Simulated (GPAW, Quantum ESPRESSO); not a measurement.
# Core-hole calculation of the O K edge in Li2O (Fm-3m), part 3 of 5

Aim: the O K edge of Li2O (Fm-3m) by two routes, a Lanczos recursion (XSpectra) and a sum over empty bands (GPAW), to see which features are robust.

Quantum ESPRESSO 7.5 and GPAW 26.7.0; core-hole supercells, plane-wave PAW PBE.

So far. Step 8 (Spectrum with FCH, O atom 1 (Quantum ESPRESSO)): The hole costs E(hole) − E(ground) = 532.34 eV, and the lowest empty level of the hole cell lies at 7.88 eV, which puts the zero at 540.22 eV. One term is added: -8.91 eV, since the hole is spin-paired here and a spin-polarised one costs that much less in the free atom (computed apart). The photon energy is then 531.31 eV. The functional and the charged cell's background leave an error of a few eV in such absolute values.

### Step 9. Another broadening

Level of this step: X-ray absorption near-edge structure, plane-wave PAW PBE, one-electron final states by a Lanczos continued fraction (Quantum ESPRESSO).

The final state's lifetime shortens with energy, so measured features broaden above the edge; the saved Lanczos coefficients are redrawn with a width that grows.

Contents of xspectra_plot.in:

```
&input_xspectra
   calculation='xanes_dipole', edge='K'
   prefix='x', outdir='tmp', xiabs=1, xe0=5.5157
   xonly_plot=.true., x_save_file='xanes.sav'
   xniter=3000, xcheck_conv=20, xerror=0.005
   xcoordcrys=.false., xepsilon(1)=1, xepsilon(2)=0, xepsilon(3)=0
/
&plot
   xnepoint=413, xemin=-10, xemax=45, terminator=.true., cut_occ_states=.true.
   gamma_mode='variable', gamma_energy(1)=4, gamma_energy(2)=25, gamma_value(1)=0.3, gamma_value(2)=2.5
/
&pseudos
   filecore='../O.wfc'
/
&cut_occ
   cut_desmooth=0.1, cut_stepl=0.05, cut_stepu=0.05, cut_ierror=1e-5
/
5 4 5 0 0 0
```

On the command line:

```sh
$ OMP_NUM_THREADS=1 xspectra.x -in xspectra_plot.in > xspectra_plot.out
```

Numbers of over 12 decimals in the logs are rounded to 6 here.

Output:

```text
     [... banner and references ...]
Reading input_file
     -------------------------------------------------------------------------

     calculation: xanes_dipole

     xonly_plot: TRUE
        => only the spectrum plot

     main plot parameters:
        cut_occ_states: TRUE
        gamma_mode:  variable
        -> first, constant up to point ( 4.00, 0.30) [eV]
        -> then, linear up to point (25.00, 2.50) [eV]
        -> finally, constant up to xemax
        xemin [eV]: -10.00
        xemax [eV]:  45.00
        xnepoint:  413
[...]
xemin [eV]: -10.00
        xemax [eV]:  45.00
        xnepoint:  413
        energy-dependent broadening parameter:
         -> first, constant up to point ( 4.00, 0.30) [eV]
         -> then, linear up to point (25.00, 2.50) [eV]
         -> finally, constant up to xemax
        Core level energy [eV]:  -543.1
         (from electron binding energy of neutral atoms in X-ray data booklet)

     Cross-section successfully written in xanes.dat

     -------------------------------------------------------------------------
                                END JOB XSpectra
     -------------------------------------------------------------------------
[key lines of the parts left out:]
Fermi level [eV]:   3.1522
```

Elapsed: 3.6 s, on 1 MPI rank of Arm Neoverse V1, shared host; peak memory 0.05 GiB.

With a Lorentzian half width 0.3 eV up to 4 eV, rising linearly to 2.5 eV at 25 eV (counted from xe0, 2.4 eV below the zero used here), the maxima are 1.9 eV (2.18), 7.1 eV (2.43) and 20.5 eV (0.85).

### Step 10. Supercell with XCH, O atom 1 (Quantum ESPRESSO)

The holes are 5.6 Å apart. The excited electron is kept in the cell, where it fills the lowest empty states and screens the hole.

Changed against the first core-hole run: core hole to XCH.

Contents of scf.in:

```
&control
   calculation='scf', prefix='x', pseudo_dir='../pp', outdir='tmp', tprnfor=.true.
/
&system
   ibrav=0, nat=18, ntyp=3, nbnd=45
   ecutwfc=50, ecutrho=360
   occupations='smearing', smearing='gaussian', degauss=0.003
/
&electrons
   conv_thr=1.8e-07, electron_maxstep=120
   mixing_beta=0.5
/
ATOMIC_SPECIES
O0 1.0 O.pbe-n-kjpaw-1sch.UPF
O 1.0 O.pbe-n-kjpaw.UPF
Li 1.0 Li.pbe-sl-kjpaw.UPF
CELL_PARAMETERS angstrom
  -2.30500000 -2.30500000 -4.61000000
  -2.30500000 -2.30500000 4.61000000
  -2.30500000 4.61000000 2.30500000
ATOMIC_POSITIONS crystal
O0   0.00000000 0.00000000 0.00000000
O    0.66666667 0.00000000 0.33333333
O    0.50000000 0.50000000 0.00000000
O    0.33333333 0.00000000 0.66666667
O    0.16666667 0.50000000 0.33333333
O    0.83333333 0.50000000 0.66666667
Li   0.87500000 0.62500000 0.00000000
Li   0.54166667 0.62500000 0.33333333
Li   0.37500000 0.12500000 0.00000000
Li   0.20833333 0.62500000 0.66666667
Li   0.04166667 0.12500000 0.33333333
Li   0.70833333 0.12500000 0.66666667
Li   0.62500000 0.87500000 0.00000000
Li   0.29166667 0.87500000 0.33333333
Li   0.12500000 0.37500000 0.00000000
Li   0.95833333 0.87500000 0.66666667
Li   0.79166667 0.37500000 0.33333333
Li   0.45833333 0.37500000 0.66666667
K_POINTS automatic
4 4 4 0 0 0
```

On the command line:

```sh
$ OMP_NUM_THREADS=1 mpirun --oversubscribe --bind-to none -np 4 pw.x -nk 4 -in scf.in > scf.out
```

Output:

```text
     [... banner and references ...]
[banner, memory and clock lines left out]
using ibrav=0 with symmetry is DISCOURAGED, use correct ibrav instead

     G-vector sticks info

     bravais-lattice index     =            0
     lattice parameter (alat)  =      10.6695  a.u.
     unit-cell volume          =     991.7236 (a.u.)^3
     number of atoms/cell      =           18
     number of atomic types    =            3
     number of electrons       =        73.00
     number of Kohn-Sham states=           45
     kinetic-energy cutoff     =      50.0000  Ry
     charge density cutoff     =     360.0000  Ry
     scf convergence threshold =      1.8E-07
     mixing beta               =       0.5000
     number of iterations used =            8  plain     mixing
     Exchange-correlation= SLA  PW   PBX  PBC
                           (   1   4   3   4   0   0   0)

     celldm(1)=  10.669533  celldm(2)=   0.000000  celldm(3)=   0.000000
     celldm(4)=   0.000000  celldm(5)=   0.000000  celldm(6)=   0.000000

     crystal axes: (cart. coord. in units of alat)
               a(1) = (  -0.408248  -0.408248  -0.816497 )
               a(2) = (  -0.408248  -0.408248   0.816497 )
               a(3) = (  -0.408248   0.816497   0.408248 )

     reciprocal axes: (cart. coord. in units 2 pi/alat)
               b(1) = ( -1.020621 -0.204124 -0.612372 )
               b(2) = ( -0.612372 -0.612372  0.612372 )
               b(3) = ( -0.816497  0.816497  0.000000 )

     ../pp/O.pbe-n-kjpaw-1sch.UPF
     Pseudo is Projector augmented-wave + core cor, Zval =  7.0
     Shape of augmentation charge: PSQ
     Using radial grid of 1095 points,  4 beta functions with:
[...]
iteration # 15     ecut=    50.00 Ry     beta= 0.50
     Davidson diagonalization with overlap
     ethr =  4.64E-10,  avg # of iterations =  7.6

     End of self-consistent calculation

          k =-0.0000 0.0000 0.0000 (  5881 PWs)   bands (ev):

   -40.4202 -40.3051 -40.3020 -40.3003 -40.2977 -40.2525 -40.2058 -40.1453
   -39.4852 -39.4298 -39.4294 -39.3738 -18.0770 -12.4692 -12.3249 -12.2242
   -12.1137 -12.1087  -3.4802  -3.4788  -3.4679   0.4904   0.6763   0.6814
     1.2295   1.2577   1.5359   1.7047   1.8978   1.9031   2.1002   2.1420
     2.1803   2.7741   2.9152   2.9204   7.6563   9.6065   9.6587   9.9458
    10.2047  11.3674  12.1180  12.8435  13.2047

     [... bands of 23 further k-points ...]

     the Fermi energy is     8.1876 ev

!    total energy              =    -442.09378939 Ry
     total all-electron energy =     -1045.455959 Ry
     estimated scf accuracy    <       0.00000013 Ry
     smearing contrib. (-TS)   =      -0.00020385 Ry
     internal energy E=F+TS    =    -442.09358554 Ry

     The total energy is F=E-TS. E is the sum of the following terms:
     one-electron contribution =    -170.51779587 Ry
     hartree contribution      =     102.92317825 Ry
     xc contribution           =     -91.75803233 Ry
     ewald contribution        =    -231.50341335 Ry
     one-center paw contrib.   =     -51.23752224 Ry

     convergence has been achieved in  15 iterations

     Forces acting on atoms (cartesian axes, Ry/au):

     atom    1 type  1   force =     0.00000000   -0.00000000    0.00000000
     atom    2 type  2   force =    -0.00061175    0.00061175    0.00000000
     atom    3 type  2   force =    -0.00000000    0.00000000    0.00000000
[...]
atom   17 type  3   force =    -0.00124251   -0.00141078    0.00123789
     atom   18 type  3   force =    -0.00141078   -0.00124251    0.00123789

     Total force =     0.112076     Total SCF correction =     0.000035

     XML data file, charge density, pseudopotentials, collected wavefunctions
```

Elapsed: 81 s, on 4 MPI ranks; peak memory 0.19 GiB.

Energy with the hole: -14224.153 eV, cores included.

### Step 11. Excitation energy, O atom 1 (Quantum ESPRESSO)

With the excited electron kept in the cell the system stays neutral, and the energy difference is an excitation energy by itself. In a small cell that electron takes up a good share of the lowest empty band, or all of one, which shifts the value from the true onset.

The total-energy difference is 540.51 eV. With the free-atom term of -8.91 eV for this edge, the photon energy is 531.60 eV.

### Step 12. Ground state of the crystal (GPAW)

The second program starts from its own ground state, on the same cell and functional.

Contents of scf.py:

```python
import numpy as np
from ase import Atoms
from ase.parallel import parprint, paropen
from gpaw import GPAW, PW, FermiDirac, Mixer, MixerDif, setup_paths
from gpaw.test import gen
setup_paths.insert(0, '.')
gen('O', name='nch1s', xcname='PBE', corehole=(1, 0, 0), write_xml=True)
from gpaw.mpi import world
world.barrier()

atoms = Atoms('OLi2',
    cell=[[0, 2.305, 2.305],
     [2.305, 0, 2.305],
     [2.305, 2.305, 0]],
    scaled_positions=[[0, 0, 0],
     [0.75, 0.75, 0.75],
     [0.25, 0.25, 0.25]],
    pbc=True)
atoms.calc = calc = GPAW(legacy_gpaw=True, mode=PW(500, force_complex_dtype=True), xc='PBE', setups={0: 'nch1s'},
    kpts={'size': (9, 9, 9), 'gamma': True}, occupations=FermiDirac(0.05),
    charge=0, mixer=Mixer(0.1, 5, 50), maxiter=150,
    convergence={'density': 0.0001, 'eigenstates': 1e-6}, txt='scf.txt')
energy = atoms.get_potential_energy() + calc.get_reference_energy()
ef = calc.get_fermi_level()
out = dict(energy=energy, fermi=ef, forces=atoms.get_forces().tolist())
parprint(f'all-electron energy {energy:.4f} eV, Fermi level {ef:.4f} eV')
ev = np.array([[calc.get_eigenvalues(k, s) for k in range(len(calc.get_ibz_k_points()))] for s in range(calc.get_number_of_spins())])
out['homo'], out['lumo'], out['counts'] = ev[ev < ef].max(), ev[ev > ef].min(), sorted(set((ev < ef).sum((0, 2)).tolist()))
out['filled'] = (ev[:, 0] < ef).sum(1).tolist()
import json
with paropen('out.json', 'w') as f:
    json.dump(out, f)
```

On the command line:

```sh
$ OMP_NUM_THREADS=1 mpirun -n 4 gpaw python scf.py
```

Output:

```text
Input parameters:
  convergence: {density: 0.0001,
                eigenstates: 1e-06}
  kpts: {gamma: True,
         size: (9, 9, 9)}
  maxiter: 150
  mixer: {backend: pulay,
          beta: 0.1,
          method: separate,
          nmaxold: 5,
          weight: 50}
  mode: {ecut: 500.0,
         force_complex_dtype: True,
         name: pw}
  occupations: {fixmagmom: False,
                name: fermi-dirac,
[...]
--------------------------------
2s(2) :    -0.880545     1.081993
*s    :     0.119455
2p(4) :    -0.331818     0.878848
*p    :     0.668182
*d    :     0.000000
--------------------------------

Diagonalizing with gridspacing h=0.050

state   all-electron     PAW
-------------------------------
2s:      -0.880545    -0.881653
2p:      -0.331818    -0.335594
*d:                    0.049820
*f:                    0.077145
-------------------------------
all-electron energy -2460.4270 eV, Fermi level 2.6205 eV
[key lines of the parts left out:]
Converged after 10 iterations.
Dipole moment: (-0.000000, -0.000000, -0.000000) |e|*Ang
Free energy:    -13.998966
Fermi level: 2.62051
```

The mesh shows a gap of 5.06 eV, so the hole is first treated in a charged cell, without the excited electron.

### Step 13. Spectrum without a core hole, O atom 1 (GPAW)

This cheap baseline ignores the attraction of the hole: it shows the absorber's empty states as they are in the ground state. The data set with a hole of occupation 0 only carries the core orbital.

Contents of xas.py:

```python
import numpy as np
from ase import Atoms
from ase.parallel import parprint, paropen
from gpaw import GPAW, PW, FermiDirac, Mixer, MixerDif, setup_paths
from gpaw.test import gen
setup_paths.insert(0, '.')
gen('O', name='nch1s', xcname='PBE', corehole=(1, 0, 0), write_xml=True)
from gpaw.mpi import world
world.barrier()

atoms = Atoms('OLi2',
    cell=[[0, 2.305, 2.305],
     [2.305, 0, 2.305],
     [2.305, 2.305, 0]],
    scaled_positions=[[0, 0, 0],
     [0.75, 0.75, 0.75],
     [0.25, 0.25, 0.25]],
    pbc=True)
atoms.calc = calc = GPAW(legacy_gpaw=True, mode=PW(500, force_complex_dtype=True), xc='PBE', setups={0: 'nch1s'},
    kpts={'size': (9, 9, 9), 'gamma': True}, occupations=FermiDirac(0.02),
    charge=0, mixer=Mixer(0.1, 5, 50), maxiter=150,
    convergence={'density': 0.0001, 'eigenstates': 1e-6}, txt='scf.txt')
energy = atoms.get_potential_energy() + calc.get_reference_energy()
ef = calc.get_fermi_level()
out = dict(energy=energy, fermi=ef, forces=atoms.get_forces().tolist())
parprint(f'all-electron energy {energy:.4f} eV, Fermi level {ef:.4f} eV')
ev = np.array([[calc.get_eigenvalues(k, s) for k in range(len(calc.get_ibz_k_points()))] for s in range(calc.get_number_of_spins())])
out['homo'], out['lumo'], out['counts'] = ev[ev < ef].max(), ev[ev > ef].min(), sorted(set((ev < ef).sum((0, 2)).tolist()))
out['filled'] = (ev[:, 0] < ef).sum(1).tolist()

from ase.units import Ha
from gpaw.xas import dipole_matrix_elements
nb = int(calc.get_number_of_electrons() / 2) + 18
top = nb
nscf = calc.fixed_density(kpts={'size': (8, 8, 8), 'gamma': True},
    convergence={'eigenstates': 1.0}, txt='nscf.txt')
nscf.diagonalize_full_hamiltonian(nbands=nb)
cell = atoms.cell.array
ops = [cell.T @ U.T @ np.linalg.inv(cell.T) for U in nscf.wfs.kd.symmetry.op_scc]
filled = [4]  # bands filled in the ground state, by spin
E = np.arange(-25, 34, 0.1)
fwhm = np.interp(E, [4, 25], [0.9, 3.5])
Y, X, zero, highest = 0, 0, 1e9, 1e9
for spin in range(nscf.get_number_of_spins()):
    wfs = nscf.wfs
    mine = wfs.bd.get_slice()  # this rank's bands
    A = dipole_matrix_elements(wfs.setups[0])
    eps = np.zeros((wfs.kd.nibzkpts, nb))
    d = np.zeros((3, A.shape[1], wfs.kd.nibzkpts, nb), complex)
    for kpt in wfs.kpt_u:
        if kpt.s == spin and 0 in kpt.P_ani:
            eps[kpt.k, mine] = kpt.eps_n * Ha
            d[:, :, kpt.k, mine] = (kpt.weight * wfs.nspins / 2) ** 0.5 * np.inner(A, kpt.P_ani[0])
    world.sum(eps)
    world.sum(d)
    T = np.einsum('amkn,bmkn->abkn', d, d.conj()).real
    T = sum(np.einsum('ai,ijkn,bj->abkn', R, T, R) for R in ops) / len(ops)
    empty = np.ones_like(eps, bool) & (np.arange(nb) >= filled[spin])
    zero, highest = min(zero, eps[empty].min()), min(highest, eps[:, top - 1].min())
    lines = [(eps, T, empty)] if spin == 0 else lines + [(eps, T, empty)]
for eps, T, empty in lines:
    f = np.einsum('aakn->akn', T).reshape(3, -1)
    x = eps.ravel() - zero
    w = np.interp(x, E, fwhm) / 2.35482
    g = np.exp(-0.5 * ((E[:, None] - x) / w) ** 2) / (w * (2 * np.pi) ** 0.5)
    Y = Y + (f * empty.ravel()) @ g.T
    X = X + (f * ~empty.ravel()) @ g.T
out.update(E=E.round(2).tolist(), xas=Y.tolist(), xes=X.tolist(), zero=zero, valid=highest - zero, nk=len(eps), nb=nb)
for i in range(0, len(E), 10):
    parprint(f'{E[i]:7.2f}', *(f'{v:10.3e}' for v in Y[:, i]))
import json
with paropen('out.json', 'w') as f:
    json.dump(out, f)
```

On the command line:

```sh
$ OMP_NUM_THREADS=1 mpirun -n 4 gpaw python xas.py
```

Output:

```text
Input parameters:
  convergence: {density: 0.0001,
                eigenstates: 1e-06}
  kpts: {gamma: True,
         size: (9, 9, 9)}
  maxiter: 150
  mixer: {backend: pulay,
          beta: 0.1,
          method: separate,
          nmaxold: 5,
          weight: 50}
  mode: {ecut: 500.0,
         force_complex_dtype: True,
         name: pw}
  occupations: {fixmagmom: False,
                name: fermi-dirac,
[...]
*p    :     0.668182
*d    :     0.000000
--------------------------------

Diagonalizing with gridspacing h=0.050

state   all-electron     PAW
-------------------------------
2s:      -0.880545    -0.881653
2p:      -0.331818    -0.335594
*d:                    0.049820
*f:                    0.077145
-------------------------------
all-electron energy -2460.4270 eV, Fermi level 2.6205 eV
[...]
32.00  4.797e-05  4.797e-05  4.797e-05
  33.00  4.580e-05  4.580e-05  4.580e-05
[key lines of the parts left out:]
Converged after 10 iterations.
Dipole moment: (-0.000000, 0.000000, -0.000000) |e|*Ang
Free energy:    -13.998966
Fermi level: 2.62051
```

The O K spectrum, O atom 1, no core hole (energy from the lowest empty level; intensity scaled to a mean of 1 over the first 20 eV):

```csv
E (eV),intensity
-2.0,0.00
-0.5,0.00
1.0,0.50
2.5,1.83
4.0,0.25
5.5,0.45
7.0,1.43
8.5,3.93
10.0,1.41
11.5,0.32
13.0,0.53
14.5,0.46
16.0,0.41
17.5,0.79
19.0,0.81
20.5,1.05
22.0,1.33
23.5,0.86
25.0,0.49
26.5,0.43
28.0,0.48
29.5,0.53
31.0,0.55
```

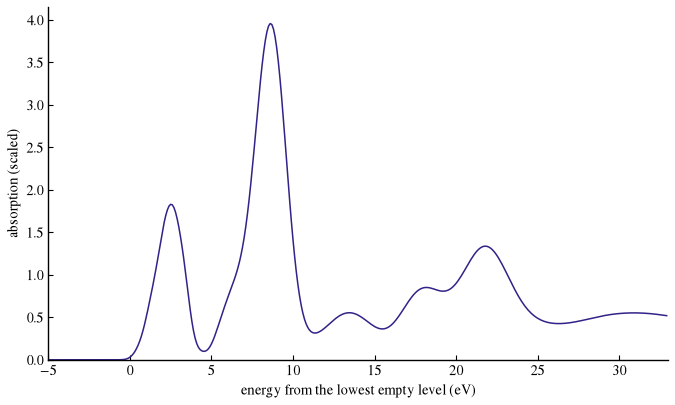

The O K edge, O atom 1, no core hole: main maxima at 2.5, 8.6 and 21.8 eV.

Main maxima below 24 eV (height): 2.5 eV (1.83), 8.6 eV (3.96), 13.4 eV (0.55) and 21.8 eV (1.34). 

The same matrix elements for filled bands give the O K emission of O atom 1 (ground-state approximation; energy from the lowest empty level, largest value 1):

```csv
E (eV),emission
-24.0,0.00
-22.5,0.00
-21.0,0.00
-19.5,0.00
-18.0,0.00
-16.5,0.00
-15.0,0.00
-13.5,0.00
-12.0,0.00
-10.5,0.00
-9.0,0.00
-7.5,0.26
-6.0,0.99
-4.5,0.06
-3.0,0.00
-1.5,0.00
0.0,0.00
1.5,0.00
3.0,0.00
```

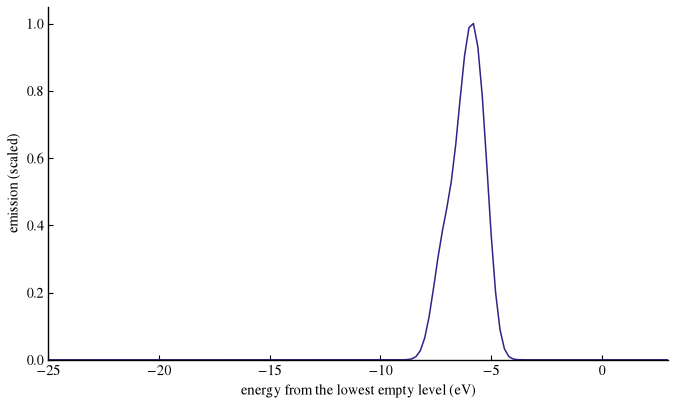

X-ray emission from the filled bands.

Emission maxima: -5.8 eV (1.00).

### Step 14. Supercell without a hole, the energy reference (GPAW)

Total energies of two programs can't be mixed, so the cell and mesh of GPAW's hole run get a reference energy of their own.

scf.py, as its differences from that of step 12:

```diff
@@ -10,12 +10,27 @@
 
-atoms = Atoms('OLi2',
-    cell=[[0, 2.305, 2.305],
-     [2.305, 0, 2.305],
-     [2.305, 2.305, 0]],
+atoms = Atoms('O6Li12',
+    cell=[[-2.305, -2.305, -4.61],
+     [-2.305, -2.305, 4.61],
+     [-2.305, 4.61, 2.305]],
     scaled_positions=[[0, 0, 0],
-     [0.75, 0.75, 0.75],
-     [0.25, 0.25, 0.25]],
+     [0.66666667, 0, 0.33333333],
+     [0.5, 0.5, 0],
+     [0.33333333, 0, 0.66666667],
+     [0.16666667, 0.5, 0.33333333],
+     [0.83333333, 0.5, 0.66666667],
+     [0.875, 0.625, 0],
+     [0.54166667, 0.625, 0.33333333],
+     [0.375, 0.125, 0],
+     [0.20833333, 0.625, 0.66666667],
+     [0.04166667, 0.125, 0.33333333],
+     [0.70833333, 0.125, 0.66666667],
+     [0.625, 0.875, 0],
+     [0.29166667, 0.875, 0.33333333],
+     [0.125, 0.375, 0],
+     [0.95833333, 0.875, 0.66666667],
+     [0.79166667, 0.375, 0.33333333],
+     [0.45833333, 0.375, 0.66666667]],
     pbc=True)
 atoms.calc = calc = GPAW(legacy_gpaw=True, mode=PW(500, force_complex_dtype=True), xc='PBE', setups={0: 'nch1s'},
-    kpts={'size': (9, 9, 9), 'gamma': True}, occupations=FermiDirac(0.05),
+    kpts={'size': (4, 4, 4), 'gamma': True}, occupations=FermiDirac(0.02),
     charge=0, mixer=Mixer(0.1, 5, 50), maxiter=150,
```

On the command line:

```sh
$ OMP_NUM_THREADS=1 mpirun -n 4 gpaw python scf.py
```

Output:

```text
Input parameters:
  convergence: {density: 0.0001,
                eigenstates: 1e-06}
  kpts: {gamma: True,
         size: (4, 4, 4)}
  maxiter: 150
  mixer: {backend: pulay,
          beta: 0.1,
          method: separate,
          nmaxold: 5,
          weight: 50}
  mode: {ecut: 500.0,
         force_complex_dtype: True,
         name: pw}
  occupations: {fixmagmom: False,
                name: fermi-dirac,
[...]
--------------------------------
2s(2) :    -0.880545     1.081993
*s    :     0.119455
2p(4) :    -0.331818     0.878848
*p    :     0.668182
*d    :     0.000000
--------------------------------

Diagonalizing with gridspacing h=0.050

state   all-electron     PAW
-------------------------------
2s:      -0.880545    -0.881653
2p:      -0.331818    -0.335594
*d:                    0.049820
*f:                    0.077145
-------------------------------
all-electron energy -14762.5552 eV, Fermi level 2.6063 eV
[key lines of the parts left out:]
Converged after 12 iterations.
Dipole moment: (0.000000, -0.000000, 0.000000) |e|*Ang
Free energy:    -83.987462
Fermi level: 2.60630
```

Reference energy: -14762.555 eV with the cores included.

(Continued in part 4 of 5.)

[Banner, clock and machine lines of the logs are left out without a mark of their own.]

[Logs are printed without paths, hosts, clocks, repeated set-up lines and the standing remarks that a program may print on its own settings, such as how far it seeks lower states.]

[Hosts, paths, dates, database ids (printed as entryN), source tags and the programs' standing remarks are cut or masked in the printed files.]

[Lists of maxima count a maximum above −3 eV only where it reaches 4 % of the highest in the window and stands out from its surroundings by 2 % of it (1.5 % where it reaches 55 %); shoulders and weaker maxima are passed over, and of the rest the first, up to two pre-edge ones and the few strongest are named.]
